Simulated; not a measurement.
## V_O in Al2O3 (R-3c): charge-transition levels and formation energies

Aim: at which Fermi levels does V_O in Al2O3 (R-3c) change its charge? The model is a cell of 90 host atoms with 1 O taken out.

Program: an electronic-structure code. Level of theory: place-levels on PBEsol runs: charge-transition levels and formation energies with image-charge correction and potential alignment at the atomic sites; PAW set soft_1. Results are calculated unless marked as measured.

**Measured values to reproduce.**

For Al2O3, alpha (corundum) (high-purity reference sample), “Multi-petahertz electron interference in Cr:Al2O3 solid-state material” (2018, pmc:5906618) quotes earlier work: band gap (optical band gap of host from absorption) 8.7 eV [literature value quoted for a high-purity sample; optical absorption edge, temperature …].

### 1. The structure

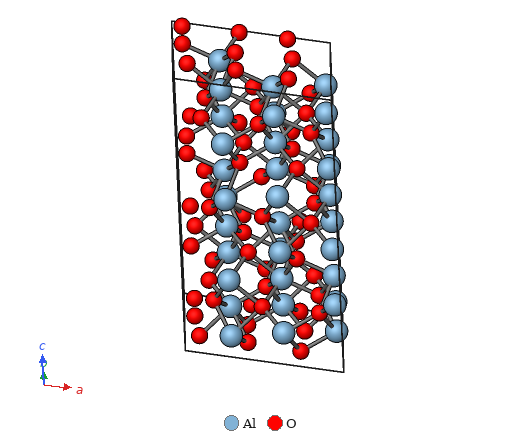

The cell as given, slightly off an axis (aluminium light blue, oxygen red). Bonds to atoms that aren't drawn are left out. Some periodic images of atoms are drawn too.

The cell holds 89 atoms: 36 Al and 53 O. Its edges and angles: a = 8.268 Å, b = 8.268 Å, c = 13.013 Å, α = 90.0°, β = 90.0°, γ = 120.0°. It derives from Al2O3 (space group R-3c). Nearest the centre at fractional (0.537, 0.435, 0.417): Al27 at 1.86 Å, Al35 at 1.86 Å, Al14 at 1.97 Å, Al5 at 1.97 Å, O63 at 2.53 Å, O38 at 2.53 Å, O50 at 2.62 Å, O49 at 2.62 Å.

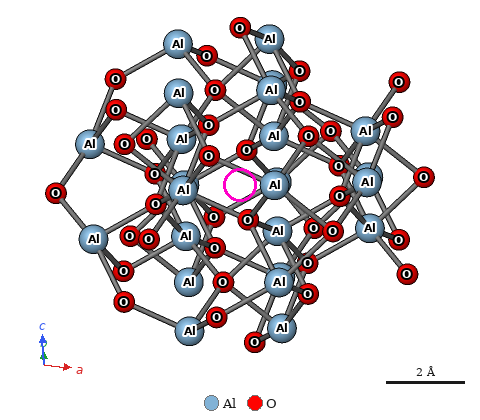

The atoms within 5 Å of the centre. A ring marks the centre wherever it is empty.

The host's dielectric constants go in as inputs: (3.29, 3.29, 3.26) for the electrons alone, (9.66, 9.66, 11.75) with the ions, from a response run on this crystal (DFPT, PBEsol) at that run's own cell.

The cell's shortest repeat is 8.3 Å.

### 2. What was run first

Levels follow from differences of total energies between charge states, each relaxed by itself.

Each atom starts 0.05 Å or so off its site in a random direction: a symmetric start keeps its symmetry, and would miss off-centre moves and Jahn–Teller distortions. Forces are taken at one point at (¼, ¼, ¼). The cell holds 1 electron more than the neutral one, with a uniform background that keeps it neutral on the whole. The electron count is odd, so at least one spin is unpaired; this run locks the moment at 1 μB.

The sampling was tested on the host first: at the k-points planned (1x1x1 shifted 0.25 0.25 0.25) its energy lies -0.012 eV an atom from the dense-mesh value, under the bound of 0.02 eV set for this test; that bounds the host's error, not the defect's.

One of the inputs; charge, spin and start change from state to state.

qm1_M1.relax/input.yaml reads:

```yaml
crystal:
  lattice:
    - [7.15995799, 4.13380367, 0.0]
    - [-7.15995799, 4.13380367, 0.0]
    - [0.0, 0.0, 13.01286761]
  atoms:
    - { symbol: Al, position: [0.0, 0.0, 0.6479532] }
    - { symbol: Al, position: [0.0, 0.33333333, 0.98128653] }
[... 2 atom lines left out ...]
    - { symbol: Al, position: [0.33333333, 0.33333333, 0.31461986] }
[... 2 atom lines left out ...]
    - { symbol: Al, position: [0.66666667, 0.33333333, 0.6479532] }
[... 5 atom lines left out ...]
    - { symbol: Al, position: [0.33333333, 0.33333333, 0.51871347] }
[... 3 atom lines left out ...]
    - { symbol: Al, position: [0.66666667, 0.66666667, 0.18538014] }
[... 3 atom lines left out ...]
    - { symbol: Al, position: [0.33333333, 0.0, 0.48128653] }
[... 4 atom lines left out ...]
    - { symbol: Al, position: [0.66666667, 0.66666667, 0.48128653] }
[... 5 atom lines left out ...]
    - { symbol: Al, position: [0.33333333, 0.66666667, 0.3520468] }
[... 1 atom line left out ...]
    - { symbol: Al, position: [0.66666667, 0.33333333, 0.3520468] }
[... 2 atom lines left out ...]
    - { symbol: O, position: [0.23138944, 0.43527723, 0.41666667] }
[... 1 atom line left out ...]
    - { symbol: O, position: [0.56472277, 0.1019439, 0.41666667] }
[... 4 atom lines left out ...]
    - { symbol: O, position: [0.8980561, 0.76861056, 0.41666667] }
[... 3 atom lines left out ...]
    - { symbol: O, position: [0.46277887, 0.23138944, 0.25] }
    - { symbol: O, position: [0.46277887, 0.56472277, 0.58333333] }
[... 12 atom lines left out ...]
    - { symbol: O, position: [0.23138944, 0.12944554, 0.41666667] }
[... 4 atom lines left out ...]
    - { symbol: O, position: [0.56472277, 0.7961122, 0.41666667] }
[... 1 atom line left out ...]
    - { symbol: O, position: [0.8980561, 0.46277887, 0.41666667] }
[... 4 atom lines left out ...]
    - { symbol: O, position: [0.43527723, 0.2038878, 0.58333333] }
[... 3 atom lines left out ...]
    - { symbol: O, position: [0.76861056, 0.53722113, 0.25] }
[... 5 atom lines left out ...]
    - { symbol: O, position: [0.43527723, 0.56472277, 0.25] }
[... 2 atom lines left out ...]
    - { symbol: O, position: [0.76861056, 0.56472277, 0.58333333] }
    - { symbol: O, position: [0.76861056, 0.8980561, 0.91666667] }
  host:
    repeats: [1, 1, 1]
    atoms:
      - { symbol: Al, position: [0.0, 0.0, 0.6479532] }
      - { symbol: Al, position: [0.0, 0.33333333, 0.98128653] }
      # ... 88 more atoms of the perfect host
total_charge: -1
basis:
  ecutwfc: 420
  xc_grid: 2
hamiltonian:
  xc: pbesol
  pseudopotentials: { kind: paw, paw: { folder: soft_1 }, xc_functional: pbe }
kpoints:
  mp_grid: { grid: [1, 1, 1], shift: [0.25, 0.25, 0.25] }
magnetization:
  spin_polarized: true
  initial_magnetization: 1
  spin_locking: { lock_magnetization: hard }
scf:
  occupations: { method: fixed }
  max_iter: 80
output:
  forces: true
  charged_corrections:
    epsilon: [3.29, 3.29, 3.26]
    static_epsilon: [9.66, 9.66, 11.75]
    defect_position: [0.537221, 0.435277, 0.416667]
relax:
  f_tol: 0.02
  max_steps: 80
  random_displacement: { amplitude: 0.05, seed: 6620 }
checkpoint:
  write: "../qm1_M1.relax.run"
  compress: false
  write_wavefunctions: true
  write_every: 100000
```

Command:

```sh
> dft run input.yaml --threads 4 --pin off --max-ram 7536MiB --backend cpu --events-out ev --progress --plain --runs-dir out
```

The relaxed structure is kept and the sampling changed to a 2×2×2 shifted mesh.

The run of this state that the levels use, under PBEsol:

qm1_M1.point/input.yaml reads:

```yaml
crystal:
  checkpoint: "../qm1_M1.relax.run"
  host: checkpoint
total_charge: -1
basis:
  ecutwfc: 420
  xc_grid: 2
hamiltonian:
  xc: pbesol
  pseudopotentials: { kind: paw, paw: { folder: soft_1 }, xc_functional: pbe }
kpoints:
  mp_grid: { grid: [2, 2, 2], shift: [0.5, 0.5, 0.5] }
magnetization:
  spin_polarized: true
  initial_magnetization: 1
  spin_locking: { lock_magnetization: hard }
scf:
  occupations: { method: fermi_dirac, width: 0.01 }
  max_iter: 80
output:
  forces: true
  eigenvalues: true
  charged_corrections:
    epsilon: [3.29, 3.29, 3.26]
    static_epsilon: [9.66, 9.66, 11.75]
    defect_position: [0.537221, 0.435277, 0.416667]
  eigenstates: { localisation: true }
  populations: true
  efg: {}
checkpoint:
  read: "../qm1_M1.relax.run"
  write: "../qm1_M1.point.run"
  compress: false
  write_wavefunctions: false
  write_every: 100000
```

Relaxations under PBEsol at one point at (¼, ¼, ¼); times on 4 threads of Arm Neoverse V1, shared host:

| charge | moment (μB) | occupations | outcome | steps | largest displacement against the far atoms (Å) | time |
| --- | --- | --- | --- | --- | --- | --- |
| −1 | 1 | fixed | converged | 11 | 0.55 | 3.7 min |
| 0 | 0 | fixed | converged | 7 | 0.11 | 68 s |
| +1 | 1 | fixed | converged | 5 | 0.11 | 1.8 min |
| +2 | 0 | fixed | converged | 6 | 0.29 | 66 s |

Single points under PBEsol at a 2×2×2 shifted mesh; times on 4 threads of Arm Neoverse V1, shared host:

| charge | moment (μB) | occupations | outcome | time |
| --- | --- | --- | --- | --- |
| −1 | 1 | fermi-dirac | converged | 3.2 min |
| 0 | 0 | fermi-dirac | converged | 88 s |
| +1 | 1 | fermi-dirac | converged | 3 min |
| +2 | 0 | fermi-dirac | converged | 82 s |

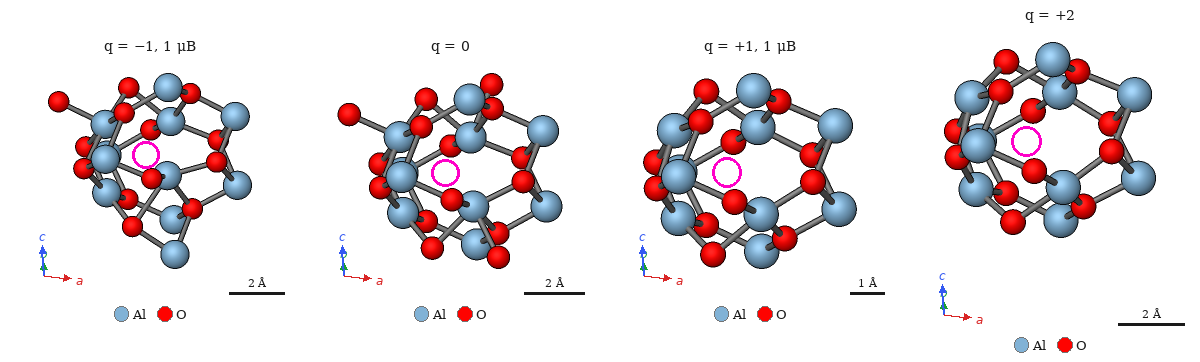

The structures near the centre after relaxation with PBEsol, by charge. A ring marks the centre wherever it is empty.

Distances (Å) from the ideal centre to the nearest atoms after relaxation with PBEsol:

```
charge  moment (μB)       1.       2.       3.       4.      5.      6.
    −1            1  Al 1.35  Al 1.85  Al 1.90  Al 2.02  O 2.53  O 2.62
     0            0  Al 1.75  Al 1.76  Al 1.98  Al 1.99  O 2.51  O 2.51
    +1            1  Al 1.97  Al 1.97  Al 2.07  Al 2.07  O 2.47  O 2.47
    +2            0  Al 2.15  Al 2.15  Al 2.15  Al 2.16  O 2.42  O 2.43
```

### 3. Placing the levels, PBEsol

A charged cell interacts with its images and the background, and its potential has another zero than the host's. place-levels removes the first by a point-charge model, screened by the static dielectric constant since the ions have relaxed around the charge, and the second by comparing potentials at atoms far from the defect.

The host is a run of the defect-free crystal in the same cutoffs, grids and k-points, so that basis and sampling errors cancel in part in the differences. Its band edges come from a run of the primitive cell that searches the zone for them. Chemical potentials are energies per atom of O (O2 molecule), run with the same functional and cutoff.

levels.point.yaml reads:

```yaml
host:
  run: host.point.run
  levels_from: { run: edges.point.run }
states: [qm1_M1.point.run, q0.point.run, qp1_M1.point.run, qp2.point.run]
geometry_from:
  qm1_M1.point.run: qm1_M1.relax.run
  q0.point.run: q0.relax.run
  qp1_M1.point.run: qp1_M1.relax.run
  qp2.point.run: qp2.relax.run
  host.point.run: host.relax.run
chemical_potentials:
  O:
    energy: -558.291301
    dataset: <sha256 of the dataset>
epsilon: [3.29, 3.29, 3.26]
static_epsilon: [9.66, 9.66, 11.75]
vertical:
  - { from: qm1_M1.point.run, to: qm1_M1.point_neutral.run }
  - { from: qp1_M1.point.run, to: qp1_M1.point_neutral.run }
  - { from: qp2.point.run, to: qp2.point_neutral.run }
```

Command:

```sh
> dft place-levels levels.point.yaml -- --threads 4 --pin off --max-ram 7536MiB
```

Numbers of over 12 decimals in the logs are rounded to 6 here.

The program printed:

```text
[... repeated set-up lines and file paths are left out, and long positions are rounded to six places ...]
(+2/+1) 2.333 eV above the valence edge, 3.704 eV under the conduction edge
(+1/0) 2.799 eV above the valence edge, 3.238 eV under the conduction edge
(0/-1) 6.626 eV above the valence edge, in the conduction band
formation energy of charge +2: +1.790 eV with the Fermi level at the valence edge
formation energy of charge +1: +4.123 eV with the Fermi level at the valence edge
formation energy of charge 0: +6.922 eV with the Fermi level at the valence edge
formation energy of charge -1: +13.548 eV with the Fermi level at the valence edge
vertical -1 to 0: no energy, since no alignment is typed
  the change from vertical[0].from (qm1_M1.point.run) to vertical[0].to (qm1_M1.point_neutral.run): by its potential at epsilon [3.29, 3.29, 3.26] it stands at 0.543 0.438 0.411, with an rms radius of about 2.1 Å (1.3 1.2 1.1 Å across the planes of the cell's [...]
vertical +1 to 0: no energy, since no alignment is typed
  the change from vertical[1].from (qp1_M1.point.run) to vertical[1].to (qp1_M1.point_neutral.run): by its potential at epsilon [3.29, 3.29, 3.26] it stands at 0.539 0.447 0.417, with an rms radius of about 1.5 Å (0.8 0.8 1.0 Å across the planes of the cell's [...]
vertical +2 to 0: no energy, since no alignment is typed
  the change from vertical[2].from (qp2.point.run) to vertical[2].to (qp2.point_neutral.run): by its potential at epsilon [3.29, 3.29, 3.26] it stands at 0.544 0.451 0.417, with an rms radius of about 2.1 Å (1.0 1.0 1.5 Å across the planes of the cell's [...]
  edges by pbesol of host.levels_from (edges.point.run), its mesh sampled to repeats of 33.41 Å (the valence edge +0.032 eV and the conduction edge -0.567 eV from those of the host's own run), gap 6.037 eV; the host is sampled to repeats of 16.54 Å
  the defect's cells are sampled to repeats of 16.54 Å, like sampling
  charge +2: -48764.9976 eV with its correction of +0.533 eV, at epsilon [9.66, 9.66, 11.75], aligned at sites: -0.1399 eV, mean over 59 atomic sites at or beyond 4.13 Å from the host's site at [0.5372, 0.4352, 0.4166] by the defect at [0.5372, 0.4353, [...]
  charge +1: -48755.1580 eV with its correction of +0.081 eV, at epsilon [9.66, 9.66, 11.75], aligned at sites: -0.1226 eV, mean over 59 atomic sites at or beyond 4.13 Å from the host's site at [0.5372, 0.4352, 0.4166] by the defect at [0.5372, 0.4353, [...]
  charge 0: +0.000 eV for its dipole among its images, +0.008 omitted
  charge -1: -48730.7183 eV with its correction of +0.282 eV, at epsilon [9.66, 9.66, 11.75], aligned at sites: -0.0789 eV, mean over 59 atomic sites at or beyond 4.13 Å from the host's site at [0.5372, 0.4352, 0.4166] by the defect at [0.5372, 0.4353, [...]
  of states[3] (qp2.point.run): it parts from the run that its charge is read beside by 2 carriers, of which the mean alone is read, by its potential at epsilon [3.29, 3.29, 3.26], taken for that of held ions (one typed too small widens it): that is narrow, [...]
  of states[0] (qm1_M1.point.run): it parts from the run at its places by a charge that spreads by about 1.3 Å along one vector (1.2 Å or more is wide), by its potential at epsilon [3.29, 3.29, 3.26], taken for that of held ions (one typed too small widens [...]
  of vertical[0].from (qm1_M1.point.run): it parts from the run at its places by a charge that spreads by about 1.3 Å along one vector (1.2 Å or more is wide), by its potential at epsilon [3.29, 3.29, 3.26], taken for that of held ions (one typed too small [...]
  of vertical[2].from (qp2.point.run): it parts from the run that its charge is read beside by 2 carriers, of which the mean alone is read, by its potential at epsilon [3.29, 3.29, 3.26], taken for that of held ions (one typed too small widens it): that is [...]
```

Run time: 0.63 s. Hardware: 4 threads of Arm Neoverse V1, shared host.

Levels between the charges placed, in eV above the valence top:

```csv
,gap (eV),(+2/+1),(+1/0),(0/−1)
PBEsol,6.04,2.33,2.80,6.63
```

Corrections by state:

```csv
charge,moment (μB),image terms and alignment (eV),band filling (eV),ε used,"over the lowest of its charge, as the program ranks them, band filling apart (eV)"
+2,0.0,0.533,-,"principal values (9.66, 9.66, 11.75)",0.000
+1,1.0,0.081,-,"principal values (9.66, 9.66, 11.75)",0.000
0,0.0,0.000,-,-,0.000
−1,1.0,0.282,-,"principal values (9.66, 9.66, 11.75)",0.000
```

The charged structures listed were also run neutral, and place-levels reads from each pair, by the potential or the spins, how wide the charge is by which they differ; that can be the carrier of either run.

```csv
charge,rms radius (Å),spread where it is widest against the cell (Å),wide from (Å),reading
+2,2.1,1.04,1.24,narrow
+1,1.5,0.84,1.24,narrow
−1,2.1,1.26,1.24,wide
```

The neutral runs of these pairs need not share the spin of the lowest neutral state, and very wide values only mean spread over the cell.

From the program's caveats on the states, each cut to its opening words:

- charge +2: it parts from the run that its charge is read beside by 2 carriers, of which the mean alone is read, by its potential at epsilon [3.29, 3.29, 3.26], taken for [...]
- charge −1 (1 μB): it parts from the run at its places by a charge that spreads by about 1.3 Å along one vector (1.2 Å or more is wide), by its potential at epsilon [3.29, 3.29, [...]
- charge −1 (1 μB): the far atoms show a dipole or second moment of the defect's charge, for which the correction takes or leaves out 0.062 eV: further moments aren't read, and [...]

The host's formation energy from the elements is -3.093 eV per atom; it sets how far the chemical potentials can move.

Limit set by the element alone; other compounds of these elements are not counted. Chemical potentials from the elements' reference states: Al 0.00 eV, O -5.16 eV. Formation energies (Al-rich), with the Fermi level at the valence top and at the conduction bottom (gap 6.04 eV):

```
charge  at valence top (eV)  at conduction bottom (eV)  correction included (eV)
    +2                -3.37                       8.71                      0.53
    +1                -1.03                       5.00                      0.08
     0                 1.77                       1.77                      0.00
    −1                 8.39                       2.36                      0.28
```

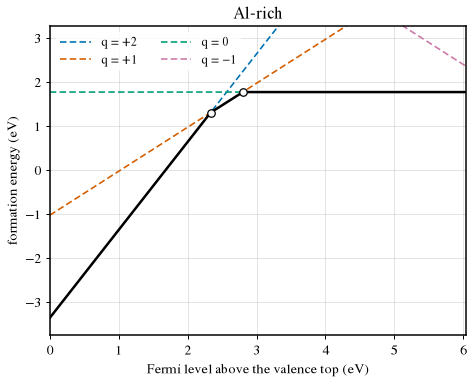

Formation energy against Fermi level; the thick line follows the lowest charge state and circles mark the transition levels.

Limit set by the element alone; other compounds of these elements are not counted. Chemical potentials from the elements' reference states: O 0.00 eV, Al -7.73 eV. Formation energies (O-rich), with the Fermi level at the valence top and at the conduction bottom (gap 6.04 eV):

| charge | at valence top (eV) | at conduction bottom (eV) | correction included (eV) |
| --- | --- | --- | --- |
| +2 | 1.79 | 13.86 | 0.53 |
| +1 | 4.12 | 10.16 | 0.08 |
| 0 | 6.92 | 6.92 | 0.00 |
| −1 | 13.55 | 7.51 | 0.28 |

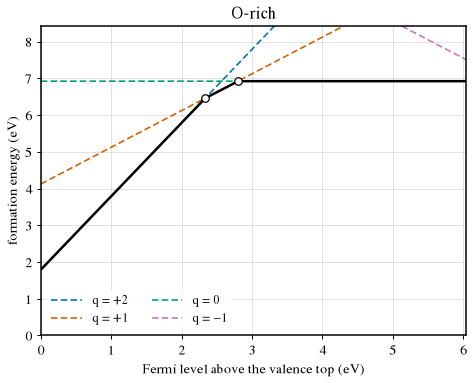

Formation energy against Fermi level; the thick line follows the lowest charge state and circles mark the transition levels.

The charge transition levels (eV, zero at the valence-band top of the host):

|  | conduction bottom | valence top |
| --- | --- | --- |
| V_O | 6.04 | 0.00 |

```csv
,level,energy (eV)
V_O,(+2/+1),2.33
V_O,(+1/0),2.80
```

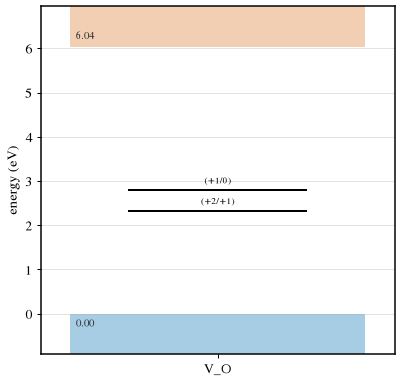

Charge transition levels. Shaded: valence and conduction bands.

### 4. The same at the relaxations' own k-points

The relaxations' own energies give the levels at their sampling, for comparison.

levels.relax_mesh.yaml reads:

```yaml
host:
  run: host.relax.run
  levels_from: { run: edges.relax.run }
states: [qm1_M1.relax.run, q0.relax.run, qp1_M1.relax.run, qp2.relax.run]
chemical_potentials:
  O:
    energy: -558.291301
    dataset: <sha256 of the dataset>
```

Command:

```sh
> dft place-levels levels.relax_mesh.yaml -- --threads 4 --pin off --max-ram 7536MiB
```

The program printed:

```text
(+2/+1) 2.394 eV above the valence edge, 3.643 eV under the conduction edge
(+1/0) 2.859 eV above the valence edge, 3.177 eV under the conduction edge
(0/-1) 6.474 eV above the valence edge, in the conduction band
formation energy of charge +2: +1.846 eV with the Fermi level at the valence edge
formation energy of charge +1: +4.240 eV with the Fermi level at the valence edge
formation energy of charge 0: +7.099 eV with the Fermi level at the valence edge
formation energy of charge -1: +13.573 eV with the Fermi level at the valence edge
  edges by pbesol of host.levels_from (edges.relax.run), its mesh sampled to repeats of 33.41 Å (the valence edge +0.112 eV and the conduction edge -1.256 eV from those of the host's own run), gap 6.037 eV; the host is sampled to repeats of 14.32 Å
[... the lines on each state left out ...]
```

Run time: 0.23 s. Hardware: 4 threads.

Levels between neighbouring charges, in eV above the valence top:

```
                        gap (eV)  (+2/+1)  (+1/0)  (0/−1)
one point at (¼, ¼, ¼)      6.04     2.39    2.86    6.47
  a 2×2×2 shifted mesh      6.04     2.33    2.80    6.63
```

Going from one point at (¼, ¼, ¼) to a 2×2×2 shifted mesh moves the levels that carry no band-filling term by up to 0.15 eV and formation energies against the elements by up to 0.18 eV.

### 5. Outcome

```json
{"gap of the host": "6.04 eV (PBEsol)", "level (plus 2/plus 1)": "2.33 eV above the valence top", "level (plus 1/0)": "2.80 eV above the valence top", "level (0/minus 1)": "6.63 eV above the valence top, past the conduction bottom", "lowest of the charges placed, just above the valence top (0.02 eV)": "+2", "lowest of the charges placed, just below the conduction bottom (0.02 eV)": "0", "lowest formation energy at mid-gap of the charges run, Al-rich": "1.77 eV", "lowest formation energy at mid-gap of the charges run, O-rich": "6.92 eV"}
```

What this shows: Of the charges placed (−1, 0, +1 and +2), the lowest changes at 2.33 eV (+2/+1) and 2.80 eV (+1/0) above the valence top, in a gap of 6.04 eV. Charges above +2 were not placed, so these runs say nothing of levels that involve them. States placed: +2 at 0 μB; +1 at 1 μB; 0 at 0 μB; −1 at 1 μB. Other spin states or structures, where not listed, weren't placed. Going from one point at (¼, ¼, ¼) to a 2×2×2 shifted mesh moves the levels that carry no band-filling term by up to 0.15 eV and formation energies against the elements by up to 0.18 eV. Limits: the images are only 8.3 Å apart; PBEsol makes the gap too small and tends to spread out bound carriers; where a gas molecule sets a chemical potential or the host's formation energy, its binding is uncorrected; force components of up to 0.18 eV/Å remain in a run at the final settings.

Computed beside measured:

| quantity | measured | PBEsol |
| --- | --- | --- |
| band gap (least gap of the host; the measured gap is an optical one, which needn't be the least gap) (eV) | 8.7 | 6.04 (-2.66 eV) |

Measured values from pmc:5906618 (2018).

**Verdict.** The band gap is off by -2.66 eV: a clear miss. Local and semilocal functionals usually give gaps below the measured ones. An optical gap can lie under the band gap by the exciton's binding. Zero-point and thermal motion shift the measured gap.

[Logs are printed without paths, hosts, clocks, repeated set-up lines and the standing remarks that a program may print on its own settings, such as how far it seeks lower states.]

[Hosts, paths, dates, database ids (printed as entryN), source tags and the programs' standing remarks are cut or masked in the printed files.]

[Where a table of states has a column of steps, it counts the stored structures, which are thinned; the runs took as many ionic steps or more.]

[A defect's name tells the site on which it was built; relaxed atoms can leave that site.]

[For some hosts the program warned that the k-mesh of the response run may be too coarse for force constants and the static dielectric constant; such warnings are not shown here.]
